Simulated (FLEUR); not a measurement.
## A series of single points on WC

System: WC (P-6m2, 2 atoms in the cell).
Method: Kohn-Sham DFT of a periodic cell, AM05, all-electron, no spin polarisation (FLEUR MaX-R8.1 (later development tree)).

The 5 runs differ only in the geometry, by an even scaling of the cell at fixed fractional positions. The structure derives from an entry of the Crystallography Open Database.

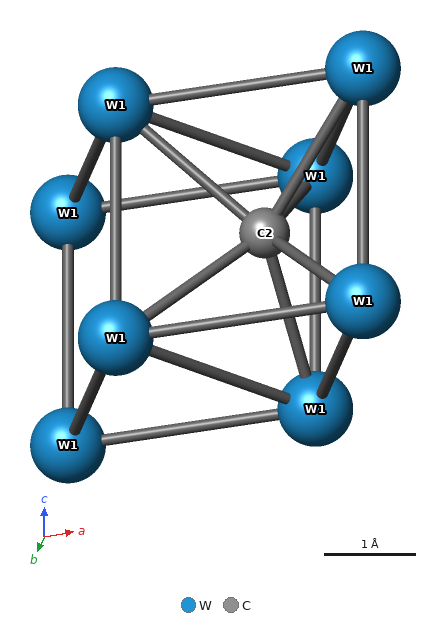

Figure 1. The structure of run 3 (ball-and-stick view of the cell of the calculation, seen at an oblique angle; atoms are numbered from 1 in the order of the input).

### Input of run 3
```
<?xml version="1.0" encoding="UTF-8" standalone="no"?>
<fleurInput fleurInputVersion="0.39">
   <comment>
      WC                                                                                                  
   </comment>
   <calculationSetup>
      <cutoffs Kmax="5.03" Gmax="15.6" GmaxXC="15.6" numbands="0"/>
      <scfLoop itmax="60" minDistance="0.00001" maxIterBroyd="15" imix="Anderson" alpha="0.05" precondParam="0.0" spinf="2.0" sdNocoIR="T"/>
      <coreElectrons ctail="T" frcor="F" kcrel="0" coretail_lmax="0"/>
      <xcFunctional name="LibXC" relativisticCorrections="F">
         <LibXCName exchange="gga_x_am05" correlation="gga_c_am05"/>
      </xcFunctional>
      <magnetism jspins="1"/>
      <soc l_soc="F" theta="0.0" phi="0.0" spav="F"/>
      <expertModes spex="0" secvar="F"/>
      <geometryOptimization l_f="F" forcealpha="1.0" forcemix="BFGS" epsdisp="0.00001" epsforce="0.00001"/>
      <ldaU l_linMix="F" mixParam="0.05" spinf="1.0"/>
   </calculationSetup>
   <cell>
      <bzIntegration valenceElectrons="32.0" mode="hist" fermiSmearingEnergy="0.00183747">
         <kPointListSelection listName="default-1"/>
         <!-- k-points included here -->
         <xi:include xmlns:xi="http://www.w3.org/2001/XInclude" href="kpts.xml"> </xi:include>
      </bzIntegration>
      <!-- symmetry operations included here -->
      <xi:include xmlns:xi="http://www.w3.org/2001/XInclude" href="sym.xml"> </xi:include>
      <bulkLattice scale="1.0000000000">
         <bravaisMatrix>
            <row-1>    5.4924889811498998     0.0000000000000000     0.0000000000000000</row-1>
            <row-2>   -2.7462444905749499     4.7566349876829213     0.0000000000000000</row-2>
            <row-3>    0.0000000000000000     0.0000000000000000     5.3603971250403593</row-3>
         </bravaisMatrix>
      </bulkLattice>
   </cell>
   <atomSpecies>
      <species name="Tungsten (W)" element="W" atomicNumber="74">
         <mtSphere radius="2.3" gridPoints="787" logIncrement="0.017"/>
         <atomicCutoffs lmax="10" lnonsphr="8"/>
         <electronConfig flipSpins="F">
            <coreConfig>(1s1/2) (2s1/2) (2p1/2) (2p3/2) (3s1/2) (3p1/2) (3p3/2) (4s1/2) (3d3/2) (3d5/2) (4p1/2) (4p3/2) (4d3/2) (4d5/2)</coreConfig>
            <valenceConfig>(5s1/2) (5p1/2) (5p3/2) (6s1/2) (4f5/2) (4f7/2) (5d3/2) (5d5/2)</valenceConfig>
            <stateOccupation state="(5d3/2)" spinUp="0.800000" spinDown="0.800000"/>
            <stateOccupation state="(5d5/2)" spinUp="1.200000" spinDown="1.200000"/>
         </electronConfig>
         <energyParameters s="6" p="6" d="5" f="4"/>
         <lo type="SCLO" l="0" n="5" eDeriv="0"/>
         <lo type="SCLO" l="1" n="5" eDeriv="0"/>
         <lo type="SCLO" l="2" n="5" eDeriv="2"/>
         <lo type="SCLO" l="3" n="4" eDeriv="2"/>
      </species>
      <species name="Carbon (C)" element="C" atomicNumber="6">
         <mtSphere radius="1.43" gridPoints="487" logIncrement="0.021"/>
         <atomicCutoffs lmax="8" lnonsphr="6"/>
         <electronConfig flipSpins="F">
            <coreConfig>(1s1/2)</coreConfig>
            <valenceConfig>(2s1/2) (2p1/2) (2p3/2)</valenceConfig>
            <stateOccupation state="(2p1/2)" spinUp="0.333333" spinDown="0.333333"/>
            <stateOccupation state="(2p3/2)" spinUp="0.666667" spinDown="0.666667"/>
         </electronConfig>
         <energyParameters s="2" p="2" d="3" f="4"/>
         <lo type="SCLO" l="0" n="2" eDeriv="2"/>
         <lo type="SCLO" l="1" n="2" eDeriv="2"/>
         <lo type="SCLO" l="2" n="3" eDeriv="2"/>
      </species>
   </atomSpecies>
   <atomGroups>
      <atomGroup species="Tungsten (W)">
         <relPos label="                   1">.0000000000 .0000000000 .0000000000</relPos>
         <force calculate="T" relaxXYZ="TTT"/>
      </atomGroup>
      <atomGroup species="Carbon (C)">
         <relPos label="                   2">-1.000/3.000 1.000/3.000 1.000/2.000</relPos>
         <force calculate="T" relaxXYZ="TTT"/>
      </atomGroup>
   </atomGroups>
   <output dos="F" band="F" slice="F">
      <checks vchk="F" cdinf="F"/>
      <bandDOS minEnergy="-.5*Htr" maxEnergy="0.5*Htr" sigma="0.015" storeEVData="T"/>
      <vacuumDOS vacdos="F" integ="F" star="F" nstars="0" locx1="0.0" locy1="0.0" locx2="0.0" locy2="0.0" nstm="0" tworkf="0.0"/>
      <unfoldingBand unfoldBand="F" supercellX="1" supercellY="1" supercellZ="1"/>
      <plotting iplot="0" polar="F">
         <plot TwoD="T" vec1="  1.0  0.0  0.0" vec2="  0.0  1.0  0.0" vec3="  0.0  0.0  1.0" zero="  0.0  0.0  0.0" file="plot"/>
      </plotting>
      <chargeDensitySlicing numkpt="0" minEigenval="0.0" maxEigenval="0.0" nnne="0" pallst="F"/>
      <specialOutput eonly="F"/>
      <moessbauerParams electricFieldGradient="T" isomerShift="T" coreHyperfine="T" valenceHyperfine="T"/>
      <magneticCircularDichroism mcd="F" energyLo="-10.0" energyUp="0.0"/>
   </output>
  <!-- We include the file relax.xml here to enable relaxations (see documentation) -->
  <xi:include xmlns:xi="http://www.w3.org/2001/XInclude" href="relax.xml"> <xi:fallback/> </xi:include>
</fleurInput>
```

Command:
```bash
inpgen -f crystal.txt -profile fastHighL; fleur_MPI
```

Run 2 has the same physical settings and fractional positions; its lattice vectors (Å) are:
```
   2.867218    0.000000    0.000000
  -1.433609    2.483084    0.000000
   0.000000    0.000000    2.798263
```

### Results, with one run withheld

```csv
run,volume per atom (Å³),"free energy per atom, from the lowest run given (meV)"
1,9.754,28.40
2,9.961,?
3,10.376,0.00
4,10.791,33.70
5,10.999,63.24
```

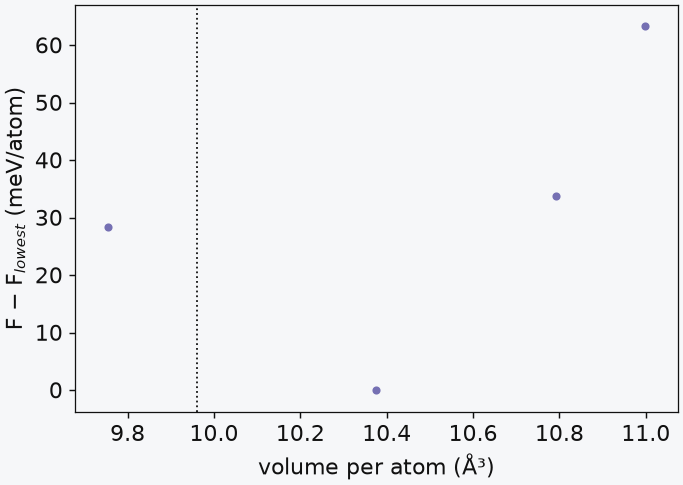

Figure 2. Free energy per atom of the runs given; the dotted line marks run 2.

What should run 2 give?

A quadratic polynomial in V^(−2/3) (the Birch–Murnaghan form), fitted to the 4 runs given, misses them by at most 0.09 meV per atom. With x = V^(−2/3) − 0.20906 Å⁻², it reads F = 3.9138 − 4125.8 x + 6.5819e+05 x² (meV per atom). At run 2 it gives 7.01 meV per atom, and the run itself gives 6.85. The fit has its minimum at 10.231 Å³ per atom, where V d²F/dV² gives 413 GPa. Cell shape and fractional positions are held, so this is the stiffness under even scaling; the relaxed bulk modulus wasn't computed.

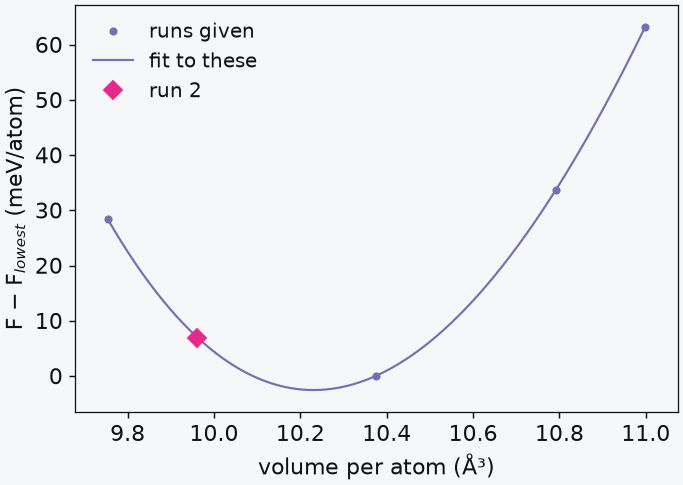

Figure 3. The fit and the withheld run.

### Output (run 2)
```
Welcome to FLEUR        (www.flapw.de)
      MaX-Release 8.1          (www.max-centre.eu)
 func_ids         135         120         135         120
The functional 'Armiento & Mattsson 05' is an exchange functional, it belongs to the 'GGA' family and is defined in the reference(s):
[1] R. Armiento and A. E. Mattsson.,  Phys. Rev. B 72, 085108 (2005)
[2] A. E. Mattsson, R. Armiento, J. Paier, G. Kresse, J. M. Wills, and T. R. Mattsson.,  J. Chem. Phys. 128, 084714 (2008)
The functional 'Armiento & Mattsson 05' is a correlation functional, it belongs to the 'GGA' family and is defined in the reference(s):
[1] R. Armiento and A. E. Mattsson.,  Phys. Rev. B 72, 085108 (2005)
[2] A. E. Mattsson, R. Armiento, J. Paier, G. Kresse, J. M. Wills, and T. R. Mattsson.,  J. Chem. Phys. 128, 084714 (2008)
 Using same functional for VXC and EXC

 ========== k-point set info ==========
 Selected k-point list: default-1
 k-point list type: mesh
 10 x 10 x 9
 Number of k points: 70

 ------------Calculation Setup---------------------------
 Number of MPI-tasks      :            1
 Number of PE/node        :            1
 Number of OMP-threads    :            1
 Most efficient MPI parallelization for:
           1           2           5           7          10          14          35          70
 Additional eigenvalue parallelization possible
 Number of basis functions:          371
 Approximate size of matrices (H+S) per k-point:         0.004 GB
 --------------------------------------------------------

 Iteration:     1   Distance:      24.84942155 me/bohr^3

 Iteration:     2   Distance:      21.21028544 me/bohr^3

 Iteration:     3   Distance:       8.49455143 me/bohr^3

 Iteration:     4   Distance:       6.13358245 me/bohr^3

 Iteration:     5   Distance:       3.13282384 me/bohr^3

 Iteration:     6   Distance:       0.67547051 me/bohr^3

 Iteration:     7   Distance:       0.40751977 me/bohr^3

 Iteration:     8   Distance:       0.04489930 me/bohr^3

 Iteration:     9   Distance:       0.02728653 me/bohr^3

 Iteration:    10   Distance:       0.00372638 me/bohr^3

 Iteration:    11   Distance:       0.00297011 me/bohr^3

 Iteration:    12   Distance:       0.00047024 me/bohr^3

 Iteration:    13   Distance:       0.00017137 me/bohr^3

 Iteration:    14   Distance:       0.00014359 me/bohr^3

 Iteration:    15   Distance:       0.00000675 me/bohr^3

 ********************************************************************
 Run finished successfully
 Stop message:
   all done
 ********************************************************************
```

Notes: Spin–orbit coupling is left out, which matters for W.

Cost: 5 timed runs behind this (AM05 equation of state; inputs of 2 atoms) took 62 to 87 s of wall time each (median 78 s), on one thread of Arm Neoverse V1. The hosts were shared, so the times are rough.
